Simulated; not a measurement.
## Charge state +1 of O_i (6-fold void) in SiO2 (P3_221)

Aim: the structure, spin and electronic states of O_i (6-fold void) in SiO2 (P3_221) with charge +1. The model is a cell of 72 host atoms with 1 O put in.

Program: an electronic-structure code. Level of theory: plane-wave PAW DFT, PBEsol; relaxation and single points of a defect supercell at fixed charge in a uniform background. Results are calculated unless marked as measured.

## Step 1: The starting structure

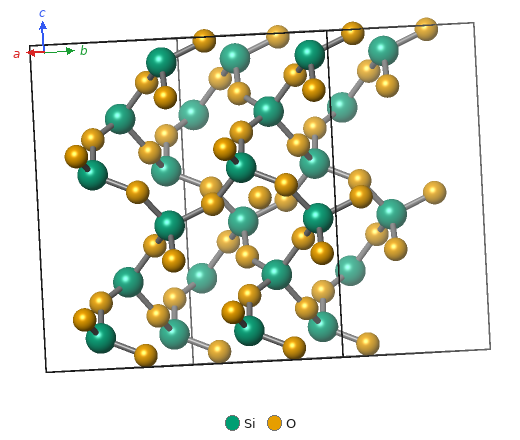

The starting structure, seen slightly off an axis (silicon teal, oxygen orange).

The cell holds 73 atoms: 24 Si and 49 O. Cell: a = 9.896 Å, b = 9.896 Å, c = 10.882 Å, α = 90.0°, β = 90.0°, γ = 120.0°. It derives from SiO2 (space group P3_221). Nearest the centre at fractional (0.463, 0.173, 0.405): O73 at 0.00 Å, O9 at 2.18 Å, Si3 at 2.18 Å, O17 at 2.19 Å, O40 at 2.19 Å, O23 at 2.19 Å, O7 at 2.37 Å, O43 at 2.63 Å. The cell carries charge +1.

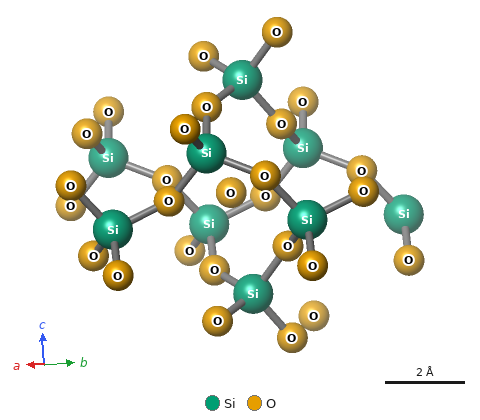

The atoms within 5 Å of the centre. Bonds to atoms that aren't drawn are left out.

The host's dielectric constants go in as inputs: (2.49, 2.49, 2.52) for the electrons alone, (4.63, 4.63, 4.85) with the ions, from a response run on this crystal (DFPT, PBEsol) at that run's own cell.

The cell's shortest repeat is 9.9 Å.

The run is spin-polarised, with the moment locked to 1 μB.

## Step 2: Geometry, PBEsol

Each atom starts 0.05 Å or so off its site in a random direction. Forces are taken at one point at (¼, ¼, ¼). The cell holds 1 electron fewer than the neutral one, with a uniform background that keeps it neutral on the whole. The electron count is odd, so at least one spin is unpaired; this run locks the moment at 1 μB.

The input, qp1_M1.relax/input.yaml:

```yaml
crystal:
  lattice:
    - [9.89647401, 0.0, 0.0]
    - [-4.94823701, 8.5705979, 0.0]
    - [0.0, 0.0, 10.88248217]
  atoms:
    - { symbol: Si, position: [0.0, 0.23513139, 0.16666667] }
    - { symbol: Si, position: [0.26486861, 0.26486861, 0.0] }
    - { symbol: Si, position: [0.23513139, 0.0, 0.33333333] }
    - { symbol: O, position: [0.07267881, 0.36643258, 0.27399048] }
    - { symbol: O, position: [0.29375378, 0.42732119, 0.44065715] }
    - { symbol: O, position: [0.13356742, 0.20624622, 0.10732382] }
    - { symbol: O, position: [0.20624622, 0.13356742, 0.39267618] }
    - { symbol: O, position: [0.42732119, 0.29375378, 0.05934285] }
    - { symbol: O, position: [0.36643258, 0.07267881, 0.22600952] }
    - { symbol: Si, position: [0.0, 0.23513139, 0.66666667] }
    - { symbol: Si, position: [0.26486861, 0.26486861, 0.5] }
    - { symbol: Si, position: [0.23513139, 0.0, 0.83333333] }
    - { symbol: O, position: [0.07267881, 0.36643258, 0.77399048] }
    - { symbol: O, position: [0.29375378, 0.42732119, 0.94065715] }
    - { symbol: O, position: [0.13356742, 0.20624622, 0.60732382] }
    - { symbol: O, position: [0.20624622, 0.13356742, 0.89267618] }
    - { symbol: O, position: [0.42732119, 0.29375378, 0.55934285] }
    - { symbol: O, position: [0.36643258, 0.07267881, 0.72600952] }
    - { symbol: Si, position: [0.0, 0.73513139, 0.16666667] }
    - { symbol: Si, position: [0.26486861, 0.76486861, 0.0] }
    - { symbol: Si, position: [0.23513139, 0.5, 0.33333333] }
    - { symbol: O, position: [0.07267881, 0.86643258, 0.27399048] }
    - { symbol: O, position: [0.29375378, 0.92732119, 0.44065715] }
    - { symbol: O, position: [0.13356742, 0.70624622, 0.10732382] }
    - { symbol: O, position: [0.20624622, 0.63356742, 0.39267618] }
    - { symbol: O, position: [0.42732119, 0.79375378, 0.05934285] }
    - { symbol: O, position: [0.36643258, 0.57267881, 0.22600952] }
    - { symbol: Si, position: [0.0, 0.73513139, 0.66666667] }
    - { symbol: Si, position: [0.26486861, 0.76486861, 0.5] }
    - { symbol: Si, position: [0.23513139, 0.5, 0.83333333] }
    - { symbol: O, position: [0.07267881, 0.86643258, 0.77399048] }
    - { symbol: O, position: [0.29375378, 0.92732119, 0.94065715] }
    - { symbol: O, position: [0.13356742, 0.70624622, 0.60732382] }
    - { symbol: O, position: [0.20624622, 0.63356742, 0.89267618] }
    - { symbol: O, position: [0.42732119, 0.79375378, 0.55934285] }
    - { symbol: O, position: [0.36643258, 0.57267881, 0.72600952] }
    - { symbol: Si, position: [0.5, 0.23513139, 0.16666667] }
    - { symbol: Si, position: [0.76486861, 0.26486861, 0.0] }
    - { symbol: Si, position: [0.73513139, 0.0, 0.33333333] }
    - { symbol: O, position: [0.57267881, 0.36643258, 0.27399048] }
    - { symbol: O, position: [0.79375378, 0.42732119, 0.44065715] }
    - { symbol: O, position: [0.63356742, 0.20624622, 0.10732382] }
    - { symbol: O, position: [0.70624622, 0.13356742, 0.39267618] }
    - { symbol: O, position: [0.92732119, 0.29375378, 0.05934285] }
    - { symbol: O, position: [0.86643258, 0.07267881, 0.22600952] }
    - { symbol: Si, position: [0.5, 0.23513139, 0.66666667] }
    - { symbol: Si, position: [0.76486861, 0.26486861, 0.5] }
    - { symbol: Si, position: [0.73513139, 0.0, 0.83333333] }
    - { symbol: O, position: [0.57267881, 0.36643258, 0.77399048] }
    - { symbol: O, position: [0.79375378, 0.42732119, 0.94065715] }
    - { symbol: O, position: [0.63356742, 0.20624622, 0.60732382] }
    - { symbol: O, position: [0.70624622, 0.13356742, 0.89267618] }
    - { symbol: O, position: [0.92732119, 0.29375378, 0.55934285] }
    - { symbol: O, position: [0.86643258, 0.07267881, 0.72600952] }
    - { symbol: Si, position: [0.5, 0.73513139, 0.16666667] }
    - { symbol: Si, position: [0.76486861, 0.76486861, 0.0] }
    - { symbol: Si, position: [0.73513139, 0.5, 0.33333333] }
    - { symbol: O, position: [0.57267881, 0.86643258, 0.27399048] }
    - { symbol: O, position: [0.79375378, 0.92732119, 0.44065715] }
    - { symbol: O, position: [0.63356742, 0.70624622, 0.10732382] }
    - { symbol: O, position: [0.70624622, 0.63356742, 0.39267618] }
    - { symbol: O, position: [0.92732119, 0.79375378, 0.05934285] }
    - { symbol: O, position: [0.86643258, 0.57267881, 0.22600952] }
    - { symbol: Si, position: [0.5, 0.73513139, 0.66666667] }
    - { symbol: Si, position: [0.76486861, 0.76486861, 0.5] }
    - { symbol: Si, position: [0.73513139, 0.5, 0.83333333] }
    - { symbol: O, position: [0.57267881, 0.86643258, 0.77399048] }
    - { symbol: O, position: [0.79375378, 0.92732119, 0.94065715] }
    - { symbol: O, position: [0.63356742, 0.70624622, 0.60732382] }
    - { symbol: O, position: [0.70624622, 0.63356742, 0.89267618] }
    - { symbol: O, position: [0.92732119, 0.79375378, 0.55934285] }
    - { symbol: O, position: [0.86643258, 0.57267881, 0.72600952] }
    - { symbol: O, position: [0.462931, 0.173328, 0.405135] }
  host:
    repeats: [2, 2, 2]
    atoms:
      - { symbol: Si, position: [0.0, 0.47026278, 0.33333333] }
      - { symbol: Si, position: [0.52973722, 0.52973722, 0.0] }
      # ... 7 more atoms of the perfect host
total_charge: 1
basis:
  ecutwfc: 420
  xc_grid: 2
hamiltonian:
  xc: pbesol
  pseudopotentials: { kind: paw, paw: { folder: soft_1 }, xc_functional: pbe }
kpoints:
  mp_grid: { grid: [1, 1, 1], shift: [0.25, 0.25, 0.25] }
magnetization:
  spin_polarized: true
  initial_magnetization: 1
  spin_locking: { lock_magnetization: hard }
scf:
  occupations: { method: fixed }
  max_iter: 100
output:
  forces: true
  charged_corrections:
    epsilon: [2.49, 2.49, 2.52]
    static_epsilon: [4.63, 4.63, 4.85]
    defect_position: [0.462931, 0.173328, 0.405135]
relax:
  f_tol: 0.02
  max_steps: 80
  random_displacement: { amplitude: 0.05, seed: 2747 }
checkpoint:
  write: "../qp1_M1.relax.run"
  compress: false
  write_wavefunctions: true
  write_every: 100000
```

Command:

```sh
dft run input.yaml --threads 4 --pin off --max-ram 7536MiB --backend cpu --events-out ev --progress --plain --runs-dir out
```

Numbers of over 12 decimals in the logs are rounded to 6 here.

The program printed:

```text
[... repeated set-up lines and file paths are left out, and long positions are rounded to six places ...]
Engine: dft, aarch64-unknown-linux-gnu
Pseudopotentials: kind: paw
Pseudopotential: Si, paw, valence charge 4, recommended cutoff 420 eV (normal), soft_1/Si.paw
Pseudopotential: O, paw, valence charge 6, recommended cutoff 420 eV (normal), soft_1/O.paw
Functional definition: PBEsol
  exchange = pbesol_x
  correlation = pbesol_c
Crystal: 73 atoms, lattice volume = 923.038 Å³
Basis set: ecut = 420 eV, 18049 PW (Γ), exchange–correlation on 144×144×150 points (8 copies of the dense FFT grid, shifted against one another)
Bands: 268, of which v1, the nominal top of the filled ones, is band 195 counted from 1 (194 counted from 0)
Symmetry: 1 space group operations
k-points: 1
Non-local potential: Si, projectors of the file, l = 0: 2, l = 1: 2, l = 2: 1
Non-local potential: O, projectors of the file, l = 0: 2, l = 1: 2, l = 2: 1
PAW form: soft (Blöchl's): semilocal exchange-correlation on the pseudo side does not see the compensation charge
PAW frozen core: Si, regenerated for the run's functional, and the local potential with it (the file was generated under x = pbe(κ = 0.804, μ = 0.219515), c = pbe(β = 0.066725))
PAW frozen core: O, regenerated for the run's functional, and the local potential with it (the file was generated under x = pbe(κ = 0.804, μ = 0.219515), c = pbe(β = 0.066725))
PAW one-centre angular grid: Si, 110 points (default); XC on 64 Gauss nodes
PAW one-centre angular grid: O, 110 points (default); XC on 64 Gauss nodes
Initial density: superposition of atomic densities (chi_scale 0.1, normalization cell, long waves kept (reshape's long-wave potential 0.17 eV rms))
Starting moments: Σ|m| = 1 μB on 73 of 73 sites
Initial wavefunctions: pseudopotential atomic-orbital guess
Functional: x = pbesol(κ = 0.804, μ = 0.123457), c = pbesol(β = 0.046)
SCF iter   1: F=—  HF=-42514.329367 eV  |F-HF|=—  |Δ(HF+E_count)|=         —  Δρ=6.97e-2 (↑6.53e-2 ↓6.97e-2)  dr2=1.52e2  dr2_m=1.08e0  M=1.000 μB ∫|m|=1.049 μB  β_m=0.30  ethr=3.10e-3  ⟨swp⟩=5.0  Hψ=1744  notcnv=0  defer=136
preconditioner: auto → Resta (q_TF=auto, 2.362 Å⁻¹)  ε∞=2.8  [insulator: Δε(μ)=0.106 eV  Ē_g=17.820 eV  n_scr=212 (ndim 8)  ℏωp=24.1 eV  f_vac=0.007  ε∞_Penn≈2.8]
spin=Collinear: Resta preconditioning applied to the charge; magnetization (m = ρ↑ − ρ↓) channel mixes plain (no charge-response kernel on spin).
SCF iter   2: F=—  HF=-42480.109079 eV  |F-HF|=—  |Δ(HF+E_count)|=    3.42e1  Δρ=3.14e-2 (↑3.14e-2 ↓3.06e-2)  dr2=3.14e1  dr2_m=3.97e-1  M=1.000 μB ∫|m|=1.082 μB  β_m=0.40  ethr=3.10e-3  ⟨swp⟩=4.0  Hψ=958  notcnv=0  defer=143
SCF iter   3: F=—  HF=-42473.819665 eV  |F-HF|=—  |Δ(HF+E_count)|=    6.29e0  Δρ=2.16e-2 (↑2.06e-2 ↓2.16e-2)  dr2=9.46e0  dr2_m=3.31e-1  M=1.000 μB ∫|m|=1.089 μB  β_m=0.40  ethr=3.10e-3  ⟨swp⟩=3.0  Hψ=898  notcnv=0  defer=143
SCF iter   4: F=—  HF=-42473.905576 eV  |F-HF|=—  |Δ(HF+E_count)|=   8.59e-2  Δρ=2.36e-2 (↑2.36e-2 ↓2.31e-2)  dr2=2.91e1  dr2_m=4.10e-2  M=1.000 μB ∫|m|=1.060 μB  β_m=0.49  ethr=2.43e-3  ⟨swp⟩=2.5  Hψ=800  notcnv=0  defer=143  recentre
SCF iter   5: F=—  HF=-42474.428911 eV  |F-HF|=—  |Δ(HF+E_count)|=   5.23e-1  Δρ=1.57e-2 (↑1.47e-2 ↓1.57e-2)  dr2=7.01e0  dr2_m=1.08e-1  M=1.000 μB ∫|m|=1.164 μB  β_m=0.42  ethr=2.43e-3  ⟨swp⟩=3.0  Hψ=701  notcnv=0  defer=143
SCF iter   6: F=—  HF=-42473.825277 eV  |F-HF|=—  |Δ(HF+E_count)|=   6.04e-1  Δρ=9.75e-3 (↑9.75e-3 ↓9.72e-3)  dr2=3.60e0  dr2_m=4.83e-2  M=1.000 μB ∫|m|=1.238 μB  β_m=0.56  ethr=1.80e-3  ⟨swp⟩=2.0  Hψ=557  notcnv=0  defer=143
SCF iter   7: F=—  HF=-42473.609180 eV  |F-HF|=—  |Δ(HF+E_count)|=   2.16e-1  Δρ=8.70e-3 (↑8.70e-3 ↓7.00e-3)  dr2=2.43e0  dr2_m=1.13e-1  M=1.000 μB ∫|m|=1.478 μB  β_m=0.48  ethr=9.26e-4  ⟨swp⟩=2.0  Hψ=598  notcnv=0  defer=143
SCF iter   8: F=—  HF=-42473.469517 eV  |F-HF|=—  |Δ(HF+E_count)|=   1.40e-1  Δρ=6.37e-3 (↑6.31e-3 ↓6.37e-3)  dr2=1.45e0  dr2_m=1.53e-1  M=1.000 μB ∫|m|=1.599 μB  β_m=0.74  ethr=6.25e-4  ⟨swp⟩=2.0  Hψ=555  notcnv=0  defer=140
SCF iter   9: F=—  HF=-42473.486598 eV  |F-HF|=—  |Δ(HF+E_count)|=   1.71e-2  Δρ=5.25e-3 (↑4.57e-3 ↓5.25e-3)  dr2=1.10e0  dr2_m=6.95e-2  M=1.000 μB ∫|m|=1.825 μB  β_m=0.86  ethr=3.72e-4  ⟨swp⟩=2.5  Hψ=698  notcnv=0  defer=143
SCF iter  10: F=—  HF=-42473.401031 eV  |F-HF|=—  |Δ(HF+E_count)|=   8.56e-2  Δρ=4.08e-3 (↑4.08e-3 ↓3.96e-3)  dr2=6.67e-1  dr2_m=1.19e-2  M=1.000 μB ∫|m|=1.882 μB  β_m=0.70  ethr=2.84e-4  ⟨swp⟩=3.0  Hψ=824  notcnv=0  defer=143
SCF iter  11: F=—  HF=-42473.366218 eV  |F-HF|=—  |Δ(HF+E_count)|=   3.48e-2  Δρ=2.79e-3 (↑2.58e-3 ↓2.79e-3)  dr2=4.04e-1  dr2_m=3.56e-3  M=1.000 μB ∫|m|=1.895 μB  β_m=0.75  ethr=1.72e-4  ⟨swp⟩=2.0  Hψ=625  notcnv=0  defer=143
SCF iter  12: F=—  HF=-42473.674105 eV  |F-HF|=—  |Δ(HF+E_count)|=   3.08e-1  Δρ=1.99e-2 (↑1.99e-2 ↓1.87e-3)  dr2=5.66e0  dr2_m=8.94e-1  M=1.000 μB ∫|m|=2.990 μB  β_m=0.62  ethr=1.04e-4  ⟨swp⟩=2.5  Hψ=702  notcnv=0  defer=143  recentre
SCF iter  13: F=—  HF=-42473.411693 eV  |F-HF|=—  |Δ(HF+E_count)|=   2.62e-1  Δρ=1.58e-2 (↑1.58e-2 ↓1.10e-3)  dr2=3.27e0  dr2_m=5.97e-1  M=1.000 μB ∫|m|=2.959 μB  β_m=0.25  ethr=1.04e-4  ⟨swp⟩=2.5  Hψ=704  notcnv=0  defer=143
[...]
relax step   9: F+E_penalty+E_count = -42477.71644086 eV  Δ(F+E_penalty+E_count) = -8.701e-2 eV  max|allowed force component| = 4.377e-1 eV/Å  Δτ_max = 0.1246 Å  (6 SCF iters, dr2 threshold 1.00e-4 eV, accepted)
relax step  10: F+E_penalty+E_count = -42477.67371778 eV  Δ(F+E_penalty+E_count) = +4.272e-2 eV  max|allowed force component| = 4.692e-1 eV/Å  Δτ_max = 0.2000 Å  (8 SCF iters, dr2 threshold 2.09e-5 eV, rejected (line search))
relax step  11: F+E_penalty+E_count = -42477.75160917 eV  Δ(F+E_penalty+E_count) = -3.517e-2 eV  max|allowed force component| = 1.111e-1 eV/Å  Δτ_max = 0.0905 Å  (10 SCF iters, accepted)
relax step  12: F+E_penalty+E_count = -42477.75496481 eV  Δ(F+E_penalty+E_count) = -3.356e-3 eV  max|allowed force component| = 9.491e-2 eV/Å  Δτ_max = 0.0388 Å  (9 SCF iters, dr2 threshold 7.94e-7 eV, accepted)
relax step  13: F+E_penalty+E_count = -42477.75779568 eV  Δ(F+E_penalty+E_count) = -2.831e-3 eV  max|allowed force component| = 3.134e-2 eV/Å  Δτ_max = 0.0242 Å  (8 SCF iters, dr2 threshold 5.80e-7 eV, accepted)
[...]
relax step  14: F+E_penalty+E_count = -42477.75805099 eV  Δ(F+E_penalty+E_count) = -2.553e-4 eV  max|allowed force component| = 8.532e-3 eV/Å  Δτ_max = 0.0057 Å  (7 SCF iters, accepted)
NSCF: frozen V_eff on 1 k-points
the band table was solved once a step of the walk had ended and its energy, with any forces and stress, was formed, with the checks that follow a solve (2888 applications of the Hamiltonian). They found nothing against the state; [...]
SCF converged after 7 iterations
Stability checked in part: among states of this total moment the steps that led to this state did not find it unstable. No probe was made; neither looks for a lower state of another moment (fixed_total_moment; see scf.lower_state_search)
Magnetization: 1.0000 μB (195.0000 up, 194.0000 down)
Absolute magnetization: 1.0751 μB (∫|ρ↑−ρ↓|, with the PAW one-centre terms)
Spin contamination: 0.0020 ħ² per cell (⟨S²⟩ above its minimum at these occupations)
Per-site moments (μB) at R_I (Å): [(3.549310035886926e-6, 0.667662), (4.398147598017022e-5, 0.667223), (-0.000315752, 0.664239), [... 70 left out ...]
Free energy (F): -42477.758051 eV
Harris-Foulkes:  -42477.758051 eV  (|F-HF|=1.45e-8)
Internal energy: -42477.758051 eV  (E = F + TS)
E sigma→0 (E₀):  -42477.758051 eV
Fermi energy:    2.401146 (↑ 2.394181, ↓ 2.401146) eV
--- Per-component energies (eV) ---
  E_band       = -1744.699716
  E_kinetic    = 9439.132417
  E_local      = -23843.972026  (includes V_loc(G=0)·N_el)
  E_nonlocal   = 3109.918876
  E_hartree    = 8691.213955
  E_xc         = -4818.535411
  E_vxc        = -5608.518427  (∫ρ·V_xc dr)
  E_paw        = -19687.513106  (= ΣΔE_a)
  E_vpaw       = -2223.728472  (= ΣTr[D̂ρ^β])
  E_aug_tail   = 0.040669  (compensation charges beyond the density's cutoff)
  E_ewald      = -15370.529991
  E_core_change = 2.486565  (= ΣΔE_core)
  E_smearing   = -0.000000  (= −TS)
  E_closure    = 0.000000  (closes the sum)
  E_deformation_potential = 11.774479  (in the stress; not in F)
  Σ components = -42477.758051   (vs F -42477.758051, Δ=0.00e0)
--- Forces (eV/Å), atoms counted from 1 ---
  atom   1  Si     0.00284476     0.00031415     0.00200452
  atom   2  Si     0.00164219    -0.00436860     0.00278556
  atom   3  Si    -0.00582492     0.00329522    -0.00725873
  [... 3 atoms left out ...]
  atom   7  O      0.00048755    -0.00029348     0.00050019
  [... 1 atom left out ...]
  atom   9  O      0.00172201     0.00191529     0.00201664
  [... 7 atoms left out ...]
  atom  17  O     -0.00651818     0.00172809    -0.00795286
  [... 5 atoms left out ...]
  atom  23  O      0.00091966    -0.00130096    -0.00172630
  [... 13 atoms left out ...]
  atom  37  Si    -0.00076941     0.00245571     0.00060494
  [... 2 atoms left out ...]
  atom  40  O     -0.00312647    -0.00633793    -0.00030939
  [... 2 atoms left out ...]
  atom  43  O     -0.00117159    -0.00270647    -0.00044283
  [... 7 atoms left out ...]
  atom  51  O     -0.00276447    -0.00099343    -0.00164458
  [... 21 atoms left out ...]
  atom  73  O      0.00785266     0.00453875    -0.00218298
  max |Σ_I F_I| component: 7.27e-5 eV/Å
--- Charged-cell corrections in eV (Makov–Payne, q = +1.000 e, ε = [4.630, 4.630, 4.850]) ---
  F (periodic)     = -42477.758051  (uncorrected; the corrections below are reported, never added to it)
  E_corr1          = +0.446651  (monopole, q²α_M/2ε̄L, of the cell on which ε is isotropic)
  F Makov-Payne    = -42477.311400  (F + E_corr1; no measured alignment; for a localised charge, not one spread in a band: unchecked)
  no potential alignment in this run, which stands beside a crystal: run the host's input off dft write-host-input, and read the two finished runs by dft place-levels (neither reads a slab, a wire or a sheet, whose cell leaves a vacuum)
--- Band table (eV) ---
  k-point 0 ↑: bands = ["-21.3314", "-16.7975", "-16.6819", "-16.5645", [... 260 left out ...] "13.9950", "14.0782", "14.1238", "14.1504"]
  k-point 0 ↓: bands = ["-20.8731", "-16.7918", "-16.6724", "-16.5599", [... 260 left out ...] "14.0006", "14.0872", "14.1298", "14.1569"]
--- Relaxed structure (14 steps of the walk, 13 accepted, 0 SCFs on fresh bases) ---
  F+E_penalty+E_count = -42477.75805099 eV   max|allowed force component| = 8.532e-3 eV/Å
  atoms:
    - { symbol: Si, position: [-0.003894, 0.234873, 0.164381] }
    - { symbol: Si, position: [0.262942, 0.268186, -0.001988] }
    - { symbol: Si, position: [0.226733, -0.004679, 0.332525] }
    [... 3 atoms left out ...]
    - { symbol: O, position: [0.173545, 0.110798, 0.398294] }
    [... 1 atom left out ...]
    - { symbol: O, position: [0.358862, 0.081080, 0.227733] }
    [... 7 atoms left out ...]
    - { symbol: O, position: [0.419697, 0.263919, 0.548027] }
    [... 5 atoms left out ...]
    - { symbol: O, position: [0.288287, 0.923073, 0.438161] }
    [... 13 atoms left out ...]
    - { symbol: Si, position: [0.496612, 0.236749, 0.163560] }
    [... 2 atoms left out ...]
    - { symbol: O, position: [0.579460, 0.373501, 0.267314] }
    [... 2 atoms left out ...]
    - { symbol: O, position: [0.703997, 0.129963, 0.395971] }
    [... 7 atoms left out ...]
    - { symbol: O, position: [0.649452, 0.212370, 0.616614] }
    [... 21 atoms left out ...]
    - { symbol: O, position: [0.472117, 0.226501, 0.444075] }
```

Elapsed: 7.7 min, on 4 threads of Arm Neoverse V1, shared host; peak memory 2.7 GiB.

(Part 1 of 2 ends here.)

[Logs are printed without paths, hosts, clocks, repeated set-up lines and the standing remarks that a program may print on its own settings, such as how far it seeks lower states.]

[Hosts, paths, dates, database ids (printed as entryN), source tags and the programs' standing remarks are cut or masked in the printed files.]

[A defect's name tells the site on which it was built; relaxed atoms can leave that site.]

[For some hosts the program warned that the k-mesh of the response run may be too coarse for force constants and the static dielectric constant; such warnings are not shown here.]
